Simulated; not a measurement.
## Ag_Si (−1) in a 72-atom cell of SiO2 (P3_121)

Wanted: the geometry of Ag_Si at charge −1 in SiO2 (P3_121), and the states that it brings. We take a cell of 72 host atoms with 1 Si taken out and 1 Ag put in.

Program: an electronic-structure code. Level of theory: plane-wave PAW DFT, r2SCAN; relaxation and single points of a defect supercell at fixed charge in a uniform background. Results are calculated unless marked as measured.

## (1) Set-up

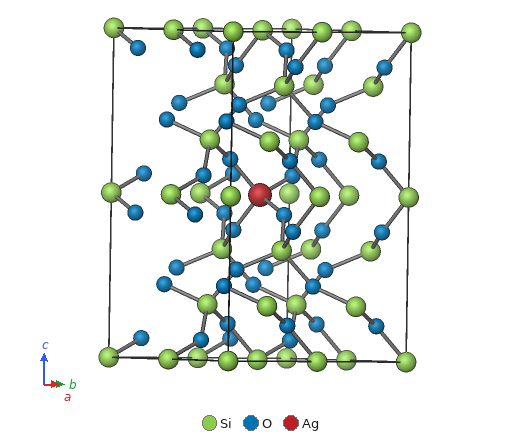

The starting structure, seen slightly off an axis (silicon green, oxygen blue, silver red). Bonds to atoms that aren't drawn are left out. Some periodic images of atoms are drawn too.

The cell holds 72 atoms: 23 Si, 48 O and 1 Ag. Cell: a = 9.842 Å, b = 9.842 Å, c = 10.833 Å, α = 90.0°, β = 90.0°, γ = 120.0°. It derives from SiO2 (space group P3_121). Nearest the centre at fractional (0.266, 0.266, 0.500): Ag10 at 0.00 Å, O9 at 1.61 Å, O14 at 1.61 Å, O16 at 1.62 Å, O4 at 1.62 Å, Si30 at 3.06 Å, Si38 at 3.06 Å, Si12 at 3.06 Å. The cell carries charge −1.

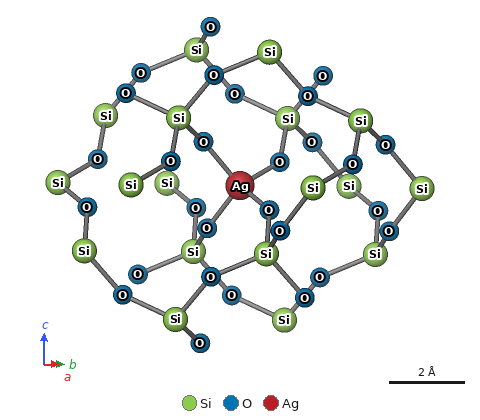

The atoms within 5 Å of the centre.

Structure file:

```xyz
72
Lattice="9.8422 0.0000 0.0000 -4.9211 8.5236 0.0000 0.0000 0.0000 10.8331" Properties=species:S:1:pos:R:3 pbc="T T T"
Si    1.3066    2.2631    0.0000
Si   -1.1539    1.9987    3.6110
Si    2.3079    0.0000    1.8055
O     0.3072    1.7610    4.2497
O     0.7818    3.6474    0.6387
O    -1.0891    3.1152    2.4442
O     1.3715    1.1466    1.1668
O     3.2424    0.6144    2.9723
O     2.7678    2.5008    4.7778
Ag    1.3066    2.2631    5.4165
Si   -1.1539    1.9987    9.0276
Si    2.3079    0.0000    7.2220
O     0.3072    1.7610    9.6663
O     0.7818    3.6474    6.0552
O    -1.0891    3.1152    7.8608
O     1.3715    1.1466    6.5833
O     3.2424    0.6144    8.3889
O     2.7678    2.5008   10.1944
Si   -1.1539    6.5249    0.0000
Si   -3.6145    6.2605    3.6110
Si   -0.1527    4.2618    1.8055
O    -2.1533    6.0228    4.2497
O    -1.6787    7.9092    0.6387
O    -3.5496    7.3770    2.4442
O    -1.0891    5.4084    1.1668
O     0.7818    4.8762    2.9723
O     0.3072    6.7626    4.7778
Si   -1.1539    6.5249    5.4165
Si   -3.6145    6.2605    9.0276
Si   -0.1527    4.2618    7.2220
O    -2.1533    6.0228    9.6663
O    -1.6787    7.9092    6.0552
O    -3.5496    7.3770    7.8608
O    -1.0891    5.4084    6.5833
O     0.7818    4.8762    8.3889
O     0.3072    6.7626   10.1944
Si    6.2277    2.2631    0.0000
Si    3.7672    1.9987    3.6110
Si    7.2290    0.0000    1.8055
O     5.2283    1.7610    4.2497
O     5.7029    3.6474    0.6387
O     3.8320    3.1152    2.4442
O     6.2926    1.1466    1.1668
O     8.1635    0.6144    2.9723
O     7.6889    2.5008    4.7778
Si    6.2277    2.2631    5.4165
Si    3.7672    1.9987    9.0276
Si    7.2290    0.0000    7.2220
O     5.2283    1.7610    9.6663
O     5.7029    3.6474    6.0552
O     3.8320    3.1152    7.8608
O     6.2926    1.1466    6.5833
O     8.1635    0.6144    8.3889
O     7.6889    2.5008   10.1944
Si    3.7672    6.5249    0.0000
Si    1.3066    6.2605    3.6110
Si    4.7684    4.2618    1.8055
O     2.7678    6.0228    4.2497
O     3.2424    7.9092    0.6387
O     1.3715    7.3770    2.4442
O     3.8320    5.4084    1.1668
O     5.7029    4.8762    2.9723
O     5.2283    6.7626    4.7778
Si    3.7672    6.5249    5.4165
Si    1.3066    6.2605    9.0276
Si    4.7684    4.2618    7.2220
O     2.7678    6.0228    9.6663
O     3.2424    7.9092    6.0552
O     1.3715    7.3770    7.8608
O     3.8320    5.4084    6.5833
O     5.7029    4.8762    8.3889
O     5.2283    6.7626   10.1944
```

Screening for the image-charge correction: ε∞ = (2.49, 2.49, 2.52), ε0 = (4.64, 4.64, 4.86), computed on the host (DFPT, PBEsol, on the r2SCAN cell), and a cell off the functional's own equilibrium shifts the ionic part.

The cell's shortest repeat is 9.8 Å.

## (2) Relaxing the atoms, r2SCAN

Each atom starts 0.05 Å or so off its site in a random direction: a symmetric start keeps its symmetry, and would miss off-centre moves and Jahn–Teller distortions. Forces are taken at one point at (¼, ¼, ¼). The cell holds 1 electron more than the neutral one, with a uniform background that keeps it neutral on the whole.

qm1.relax/input.yaml reads:

```yaml
crystal:
  lattice:
    - [4.92110207, 0.0, 0.0]
    - [-2.46055103, 4.2617994, 0.0]
    - [0.0, 0.0, 5.41653476]
  atoms:
    - { symbol: Si, position: [0.53102872, 0.53102872, 0.0] }
    - { symbol: Si, position: [0.0, 0.46897128, 0.66666667] }
    - { symbol: Si, position: [0.46897128, 0.0, 0.33333333] }
    - { symbol: O, position: [0.26903805, 0.413213, 0.78458424] }
    - { symbol: O, position: [0.586787, 0.85582505, 0.11791757] }
    - { symbol: O, position: [0.14417495, 0.73096195, 0.4512509] }
    - { symbol: O, position: [0.413213, 0.26903805, 0.21541576] }
    - { symbol: O, position: [0.73096195, 0.14417495, 0.5487491] }
    - { symbol: O, position: [0.85582505, 0.586787, 0.88208243] }
  supercell: [2, 2, 2]
  defects: [{ substitution: { at: 9, symbol: Ag } }]
total_charge: -1
basis:
  ecutwfc: 500
  xc_grid: 2
hamiltonian:
  xc: r2scan
  pseudopotentials: { kind: paw, paw: { folder: soft_1 } }
kpoints:
  mp_grid: { grid: [1, 1, 1], shift: [0.25, 0.25, 0.25] }
scf:
  occupations: { method: fixed }
  max_iter: 100
output:
  forces: true
  charged_corrections: { epsilon: [2.49, 2.49, 2.52], static_epsilon: [4.64, 4.64, 4.86] }
relax:
  f_tol: 0.02
  max_steps: 80
  random_displacement: { amplitude: 0.05, seed: 4178 }
checkpoint:
  write: "../qm1.relax.run"
  compress: false
  write_wavefunctions: true
  write_every: 100000
```

Run with:

```console
$ dft run input.yaml --threads 4 --pin off --max-ram 15073MiB --backend cpu --events-out ev --progress --plain --runs-dir out
```

Numbers of over 12 decimals in the logs are rounded to 6 here.

The program printed:

```text
[... repeated set-up lines and file paths are left out, and long positions are rounded to six places ...]
Engine: dft, x86_64-unknown-linux-gnu
Pseudopotentials: kind: paw
Pseudopotential: Si, paw, valence charge 4, recommended cutoff 500 eV (meta_gga), soft_1/Si.paw
Pseudopotential: O, paw, valence charge 6, recommended cutoff 500 eV (meta_gga), soft_1/O.paw
Pseudopotential: Ag, paw, valence charge 19, recommended cutoff 500 eV (meta_gga), soft_1/Ag.paw
Functional definition: r2SCAN
  parameter k0 = 0.174
  parameter k1 = 0.065
  parameter a1 = 4.9479
  exchange = r2scan_x(k0 = k0, k1 = k1, a1 = a1)
  correlation = r2scan_c
Crystal: 72 atoms, lattice volume = 908.797 Å³
Basis set: ecut = 500 eV, 23025 PW (Γ), exchange–correlation on 144×144×160 points (8 copies of the dense FFT grid, shifted against one another)
Bands: 272, of which v1, the nominal top of the filled ones, is band 200 counted from 1 (199 counted from 0)
Symmetry: 1 space group operations
k-points: 1
Non-local potential: Si, projectors of the file, l = 0: 2, l = 1: 2, l = 2: 1
Non-local potential: O, projectors of the file, l = 0: 2, l = 1: 2, l = 2: 1
Non-local potential: Ag, projectors of the file, l = 0: 3, l = 1: 2, l = 2: 2, l = 3: 1
PAW form: soft (Blöchl's): semilocal exchange-correlation on the pseudo side does not see the compensation charge
PAW frozen core: Si, regenerated for the run's functional (the file was generated under x = pbe(κ = 0.804, μ = 0.219515), c = pbe(β = 0.066725))
PAW frozen core: O, regenerated for the run's functional (the file was generated under x = pbe(κ = 0.804, μ = 0.219515), c = pbe(β = 0.066725))
PAW frozen core: Ag, regenerated for the run's functional (the file was generated under x = pbe(κ = 0.804, μ = 0.219515), c = pbe(β = 0.066725))
PAW one-centre angular grid: Si, 302 points (default); XC on 160 Gauss nodes
PAW one-centre angular grid: O, 302 points (default); XC on 160 Gauss nodes
PAW one-centre angular grid: Ag, 590 points (default); XC on 160 Gauss nodes
Initial density: superposition of atomic densities (chi_scale 0.1, normalization cell, long waves kept (reshape's long-wave potential 0.54 eV rms))
Initial wavefunctions: pseudopotential atomic-orbital guess
Functional: x = r2scan, c = r2scan; τ floored in thin density (d = 2e-4 eV/Å³)
SCF iter   1: F=—  HF=-49685.034327 eV  |F-HF|=—  |Δ(HF+E_count)|=         —  Δρ=1.27e-1  dr2=1.40e2  dr2_τ=1.63e1  ethr=3.10e-3  ⟨swp⟩=5.0  Hψ=944  notcnv=0  defer=70
preconditioner: auto → Resta (q_TF=auto, 2.380 Å⁻¹)  ε∞=2.6  [insulator: Δε(μ)=0.497 eV  Ē_g=19.129 eV  n_scr=212 (ndim 8)  ℏωp=24.4 eV  f_vac=0.008  ε∞_Penn≈2.6]
SCF iter   2: F=—  HF=-49653.058118 eV  |F-HF|=—  |Δ(HF+E_count)|=    3.20e1  Δρ=4.39e-2  dr2=9.98e0  dr2_τ=2.65e0  ethr=3.10e-3  ⟨swp⟩=4.0  Hψ=639  notcnv=0  defer=67
SCF iter   3: F=—  HF=-49655.708218 eV  |F-HF|=—  |Δ(HF+E_count)|=    2.65e0  Δρ=2.23e-2  dr2=2.73e0  dr2_τ=2.10e-1  ethr=2.50e-3  ⟨swp⟩=2.0  Hψ=287  notcnv=0  defer=70
SCF iter   4: F=—  HF=-49656.617185 eV  |F-HF|=—  |Δ(HF+E_count)|=   9.09e-1  Δρ=2.55e-2  dr2=3.79e0  dr2_τ=4.15e-1  ethr=6.83e-4  ⟨swp⟩=3.0  Hψ=483  notcnv=0  defer=70
SCF iter   5: F=—  HF=-49656.057970 eV  |F-HF|=—  |Δ(HF+E_count)|=   5.59e-1  Δρ=3.98e-3  dr2=9.06e-2  dr2_τ=1.51e-2  ethr=6.83e-4  ⟨swp⟩=3.0  Hψ=366  notcnv=0  defer=70
SCF iter   6: F=—  HF=-49656.056889 eV  |F-HF|=—  |Δ(HF+E_count)|=   1.08e-3  Δρ=2.31e-3  dr2=2.34e-2  dr2_τ=2.21e-3  ethr=2.26e-5  ⟨swp⟩=3.0  Hψ=480  notcnv=0  defer=70
SCF iter   7: F=—  HF=-49656.062134 eV  |F-HF|=—  |Δ(HF+E_count)|=   5.24e-3  Δρ=1.53e-3  dr2=1.41e-2  dr2_τ=1.54e-3  ethr=5.85e-6  ⟨swp⟩=3.0  Hψ=410  notcnv=0  defer=70
SCF iter   8: F=—  HF=-49656.061827 eV  |F-HF|=—  |Δ(HF+E_count)|=   3.07e-4  Δρ=1.20e-3  dr2=7.35e-3  dr2_τ=8.22e-4  ethr=3.53e-6  ⟨swp⟩=2.0  Hψ=408  notcnv=0  defer=70
SCF iter   9: F=—  HF=-49656.061902 eV  |F-HF|=—  |Δ(HF+E_count)|=   7.43e-5  Δρ=1.48e-4  dr2=1.22e-4  dr2_τ=1.77e-5  ethr=1.84e-6  ⟨swp⟩=2.0  Hψ=359  notcnv=0  defer=70
SCF iter  10: F=—  HF=-49656.061968 eV  |F-HF|=—  |Δ(HF+E_count)|=   6.62e-5  Δρ=8.43e-5  dr2=3.54e-5  dr2_τ=4.31e-6  ethr=3.05e-8  ⟨swp⟩=2.0  Hψ=407  notcnv=0  defer=70
SCF iter  11: F=-49656.061972 eV  HF=-49656.061971 eV  |F-HF|=8.75e-7  |Δ(HF+E_count)|=   3.71e-6  Δρ=2.16e-5  dr2=2.86e-6  dr2_τ=3.75e-7  ethr=2.50e-9  ⟨swp⟩=3.0  Hψ=994  notcnv=0
SCF 1 converged in 11 iterations: F = -49656.061972 eV  dr2 = 2.86e-6
  greatest PAW one-centre occupation: 1.004 electrons in one spin orbital (limit 2), on the Ag atom at site 9 (counted from 0), in its partial waves of l = 0
relax step   1: F+E_penalty+E_count = -49656.06197233 eV  Δ(F+E_penalty+E_count) = +0.000e0 eV  max|allowed force component| = 1.567e1 eV/Å  Δτ_max = 0.0000 Å  (11 SCF iters, dr2 threshold 1.00e-5 eV, accepted)
[... the SCF cycles and remarks between the steps are left out from here to the last step ...]
relax step   2: F+E_penalty+E_count = -49665.17697868 eV  Δ(F+E_penalty+E_count) = -9.115e0 eV  max|allowed force component| = 5.656e0 eV/Å  Δτ_max = 0.1948 Å  (8 SCF iters, dr2 threshold 1.00e-4 eV, accepted)
relax step   3: F+E_penalty+E_count = -49668.70354226 eV  Δ(F+E_penalty+E_count) = -3.527e0 eV  max|allowed force component| = 2.009e0 eV/Å  Δτ_max = 0.1911 Å  (8 SCF iters, dr2 threshold 1.00e-4 eV, accepted)
relax step   4: F+E_penalty+E_count = -49669.69337685 eV  Δ(F+E_penalty+E_count) = -9.898e-1 eV  max|allowed force component| = 9.583e-1 eV/Å  Δτ_max = 0.2000 Å  (8 SCF iters, dr2 threshold 1.00e-4 eV, accepted)
relax step   5: F+E_penalty+E_count = -49670.27641103 eV  Δ(F+E_penalty+E_count) = -5.830e-1 eV  max|allowed force component| = 4.528e-1 eV/Å  Δτ_max = 0.1942 Å  (8 SCF iters, dr2 threshold 1.00e-4 eV, accepted)
relax step   6: F+E_penalty+E_count = -49670.54120897 eV  Δ(F+E_penalty+E_count) = -2.648e-1 eV  max|allowed force component| = 2.356e-1 eV/Å  Δτ_max = 0.2000 Å  (8 SCF iters, dr2 threshold 4.58e-5 eV, accepted)
relax step   7: F+E_penalty+E_count = -49670.65159125 eV  Δ(F+E_penalty+E_count) = -1.104e-1 eV  max|allowed force component| = 2.967e-1 eV/Å  Δτ_max = 0.2000 Å  (8 SCF iters, dr2 threshold 1.24e-5 eV, accepted)
relax step   8: F+E_penalty+E_count = -49670.67288088 eV  Δ(F+E_penalty+E_count) = -2.129e-2 eV  max|allowed force component| = 1.641e-1 eV/Å  Δτ_max = 0.1011 Å  (7 SCF iters, dr2 threshold 2.38e-5 eV, accepted)
relax step   9: F+E_penalty+E_count = -49670.69170675 eV  Δ(F+E_penalty+E_count) = -1.883e-2 eV  max|allowed force component| = 7.949e-2 eV/Å  Δτ_max = 0.0813 Å  (7 SCF iters, dr2 threshold 8.24e-6 eV, accepted)
[...]
relax step  13: F+E_penalty+E_count = -49670.72161656 eV  Δ(F+E_penalty+E_count) = -1.000e-2 eV  max|allowed force component| = 7.764e-2 eV/Å  Δτ_max = 0.0266 Å  (5 SCF iters, dr2 threshold 5.82e-5 eV, accepted)
relax step  14: F+E_penalty+E_count = -49670.72398191 eV  Δ(F+E_penalty+E_count) = -2.365e-3 eV  max|allowed force component| = 1.723e-1 eV/Å  Δτ_max = 0.1558 Å  (10 SCF iters, dr2 threshold 6.25e-7 eV, accepted)
relax step  15: F+E_penalty+E_count = -49670.73256378 eV  Δ(F+E_penalty+E_count) = -8.582e-3 eV  max|allowed force component| = 5.986e-2 eV/Å  Δτ_max = 0.0408 Å  (8 SCF iters, dr2 threshold 3.08e-6 eV, accepted)
relax step  16: F+E_penalty+E_count = -49670.73312112 eV  Δ(F+E_penalty+E_count) = -5.573e-4 eV  max|allowed force component| = 3.474e-2 eV/Å  Δτ_max = 0.0227 Å  (8 SCF iters, dr2 threshold 4.33e-7 eV, accepted)
relax step  17: F+E_penalty+E_count = -49670.73350062 eV  Δ(F+E_penalty+E_count) = -3.795e-4 eV  max|allowed force component| = 3.391e-2 eV/Å  Δτ_max = 0.0076 Å  (8 SCF iters, accepted)
SCF iter   1: F=—  HF=-49670.722989 eV  |F-HF|=—  |Δ(HF+E_count)|=         —  Δρ=1.25e-3  dr2=8.73e-3  dr2_τ=1.38e-1  ethr=2.60e-5  ⟨swp⟩=5.0  Hψ=538  notcnv=0  defer=70
SCF iter   2: F=—  HF=-49670.734262 eV  |F-HF|=—  |Δ(HF+E_count)|=   1.13e-2  Δρ=7.50e-4  dr2=3.42e-3  dr2_τ=1.61e-4  ethr=2.18e-6  ⟨swp⟩=2.0  Hψ=482  notcnv=0  defer=70
SCF iter   3: F=—  HF=-49670.733868 eV  |F-HF|=—  |Δ(HF+E_count)|=   3.94e-4  Δρ=4.12e-4  dr2=1.28e-3  dr2_τ=1.56e-4  ethr=8.56e-7  ⟨swp⟩=2.0  Hψ=407  notcnv=0  defer=70
SCF iter   4: F=—  HF=-49670.733697 eV  |F-HF|=—  |Δ(HF+E_count)|=   1.72e-4  Δρ=1.41e-4  dr2=9.69e-5  dr2_τ=1.49e-5  ethr=3.20e-7  ⟨swp⟩=2.0  Hψ=405  notcnv=0  defer=68
SCF iter   5: F=—  HF=-49670.734477 eV  |F-HF|=—  |Δ(HF+E_count)|=   7.80e-4  Δρ=7.24e-5  dr2=2.26e-5  dr2_τ=2.22e-6  ethr=2.42e-8  ⟨swp⟩=2.0  Hψ=403  notcnv=0  defer=67
SCF iter   6: F=—  HF=-49670.734495 eV  |F-HF|=—  |Δ(HF+E_count)|=   1.85e-5  Δρ=7.45e-5  dr2=5.07e-5  dr2_τ=3.66e-6  ethr=5.65e-9  ⟨swp⟩=3.0  Hψ=406  notcnv=0  defer=67  recentre
SCF iter   7: F=—  HF=-49670.734489 eV  |F-HF|=—  |Δ(HF+E_count)|=   6.21e-6  Δρ=1.48e-5  dr2=1.82e-6  dr2_τ=1.97e-7  ethr=5.65e-9  ⟨swp⟩=3.0  Hψ=356  notcnv=0  defer=67
SCF iter   8: F=—  HF=-49670.734489 eV  |F-HF|=—  |Δ(HF+E_count)|=   2.32e-7  Δρ=5.04e-6  dr2=1.38e-7  dr2_τ=1.35e-8  ethr=4.54e-10  ⟨swp⟩=2.0  Hψ=355  notcnv=0  defer=67
SCF iter   9: F=-49670.734489 eV  HF=-49670.734489 eV  |F-HF|=5.45e-8  |Δ(HF+E_count)|=   8.11e-8  Δρ=3.18e-6  dr2=8.80e-8  dr2_τ=8.64e-9  ethr=2.50e-11  ⟨swp⟩=5.0  Hψ=835  notcnv=0
SCF 18 converged in 9 iterations: F = -49670.734489 eV  dr2 = 8.80e-8
relax step  18: F+E_penalty+E_count = -49670.73448879 eV  Δ(F+E_penalty+E_count) = -9.882e-4 eV  max|allowed force component| = 7.331e-3 eV/Å  Δτ_max = 0.0161 Å  (9 SCF iters, accepted)
NSCF: frozen V_eff on 1 k-points
the band table was solved once a step of the walk had ended and its energy, with any forces and stress, was formed, with the checks that follow a solve (1464 applications of the Hamiltonian). They found nothing against the state; [...]
iter 1 solved again at ethr=2.20e-11 eV; its pass at ethr=3.10e-3 eV (dr2=8.79e-8 eV) is discarded
SCF iter   1: F=—  HF=-49670.734489 eV  |F-HF|=—  |Δ(HF+E_count)|=         —  Δρ=3.18e-6  dr2=8.79e-8  dr2_τ=8.63e-9  ethr=2.20e-11  ⟨swp⟩=1.0  Hψ=755  notcnv=0
SCF iter   2: F=-49670.734489 eV  HF=-49670.734489 eV  |F-HF|=1.46e-8  |Δ(HF+E_count)|=  1.46e-10  Δρ=1.76e-6  dr2=2.72e-8  dr2_τ=4.94e-9  ethr=2.20e-11  ⟨swp⟩=5.0  Hψ=820  notcnv=0
SCF 19 converged in 2 iterations: F = -49670.734489 eV  dr2 = 2.72e-8
NSCF: frozen V_eff on 1 k-points
the band table was solved once a step of the walk had ended and its energy, with any forces and stress, was formed, with the checks that follow a solve (943 applications of the Hamiltonian). They found nothing against the state; [...]
SCF converged after 2 iterations
Free energy (F): -49670.734489 eV
Harris-Foulkes:  -49670.734489 eV  (|F-HF|=1.46e-8)
Internal energy: -49670.734489 eV  (E = F + TS)
E sigma→0 (E₀):  -49670.734489 eV
Fermi energy:    3.667980 eV
--- Per-component energies (eV) ---
  E_band       = -2325.179378
  E_kinetic    = 9826.149373
  E_local      = -27270.470056  (includes V_loc(G=0)·N_el)
  E_nonlocal   = 3006.583691
  E_hartree    = 10444.928110
  E_xc         = -4826.083935
  E_vxc        = -6402.172517  (∫ρ·V_xc dr)
  E_paw        = -23857.208384  (= ΣΔE_a)
  E_vpaw       = -2778.047915  (= ΣTr[D̂ρ^β])
  E_aug_tail   = 0.013599  (compensation charges beyond the density's cutoff)
  E_vtau       = 402.907921  (kinetic-family band-sum trace: ∫τ·v_τ [+ j·A + Jᵃ·Aᵃ] dr)
  E_ewald      = -16990.846447
  E_core_change = -3.800441  (= ΣΔE_core)
  E_smearing   = -0.000000  (= −TS)
  E_closure    = 0.000000  (closes the sum)
  E_deformation_potential = -11.994269  (in the stress; not in F)
  Σ components = -49670.734489   (vs F -49670.734489, Δ=0.00e0)
--- Forces (eV/Å), atoms counted from 1 ---
  atom   1  Si     0.00187348     0.00278537    -0.00177604
  atom   2  Si    -0.00223674     0.00636446     0.00222388
  [... 1 atom left out ...]
  atom   4  O      0.00054150    -0.00296612    -0.00265495
  [... 4 atoms left out ...]
  atom   9  O      0.00053705    -0.00220815    -0.00251450
  atom  10  Ag     0.00107500     0.00372189     0.00003496
  [... 1 atom left out ...]
  atom  12  Si     0.00478626     0.00521374    -0.00013887
  [... 1 atom left out ...]
  atom  14  O     -0.00091065     0.00281025     0.00167451
  [... 1 atom left out ...]
  atom  16  O     -0.00064141     0.00000196     0.00161191
  [... 13 atoms left out ...]
  atom  30  Si    -0.00040416    -0.00223167    -0.00306246
  [... 1 atom left out ...]
  atom  32  O      0.00081185     0.00016048    -0.00210172
  [... 5 atoms left out ...]
  atom  38  Si    -0.00020617     0.00250354     0.00540491
  [... 34 atoms left out ...]
  max |Σ_I F_I| component: 3.22e-3 eV/Å
--- Charged-cell corrections in eV (Makov–Payne, q = -1.000 e, ε = [4.640, 4.640, 4.860]) ---
  F (periodic)     = -49670.734489  (uncorrected; the corrections below are reported, never added to it)
  E_corr1          = +0.447975  (monopole, q²α_M/2ε̄L, of the cell on which ε is isotropic)
  F Makov-Payne    = -49670.286514  (F + E_corr1; no measured alignment; for a localised charge, not one spread in a band: unchecked)
  no potential alignment in this run, which stands beside a crystal: run the host's input off dft write-host-input, and read the two finished runs by dft place-levels (neither reads a slab, a wire or a sheet, whose cell leaves a vacuum)
--- Band table (eV) ---
  k-point 0: bands = ["-90.1888", "-53.2461", "-52.6065", "-52.3845", [... 264 left out ...] "15.0758", "15.1302", "15.1847", "15.2200"]
--- Relaxed structure (18 steps of the walk, 18 accepted, 0 SCFs on fresh bases) ---
  F+E_penalty+E_count = -49670.73448879 eV   max|allowed force component| = 7.331e-3 eV/Å
  atoms:
    - { symbol: Si, position: [0.270384, 0.271283, 0.000152] }
    - { symbol: Si, position: [0.020392, 0.232309, 0.325201] }
    [... 1 atom left out ...]
    - { symbol: O, position: [0.172835, 0.219209, 0.349246] }
    [... 4 atoms left out ...]
    - { symbol: O, position: [0.466184, 0.248829, 0.466415] }
    - { symbol: Ag, position: [0.326414, 0.327081, 0.500238] }
    [... 1 atom left out ...]
    - { symbol: Si, position: [0.231261, 0.020891, 0.675130] }
    [... 1 atom left out ...]
    - { symbol: O, position: [0.248081, 0.466801, 0.533961] }
    [... 1 atom left out ...]
    - { symbol: O, position: [0.218068, 0.173272, 0.651051] }
    [... 13 atoms left out ...]
    - { symbol: Si, position: [0.216854, 0.516656, 0.666568] }
    [... 1 atom left out ...]
    - { symbol: O, position: [0.270069, 0.944521, 0.555700] }
    [... 5 atoms left out ...]
    - { symbol: Si, position: [0.515995, 0.217750, 0.333733] }
    [... 34 atoms left out ...]
```

It took 7.3 min on 4 threads of Intel Xeon Platinum 8259CL at 2.50GHz (Skylake/Cascade Lake), shared host; peak memory 2.3 GiB.

(Continued in part 2 of 2.)

[Logs are printed without paths, hosts, clocks, repeated set-up lines and the standing remarks that a program may print on its own settings, such as how far it seeks lower states.]

[Hosts, paths, dates, database ids (printed as entryN), source tags and the programs' standing remarks are cut or masked in the printed files.]

[A defect's name tells the site on which it was built; relaxed atoms can leave that site.]

[For some hosts the program warned that the k-mesh of the response run may be too coarse for force constants and the static dielectric constant; such warnings are not shown here.]
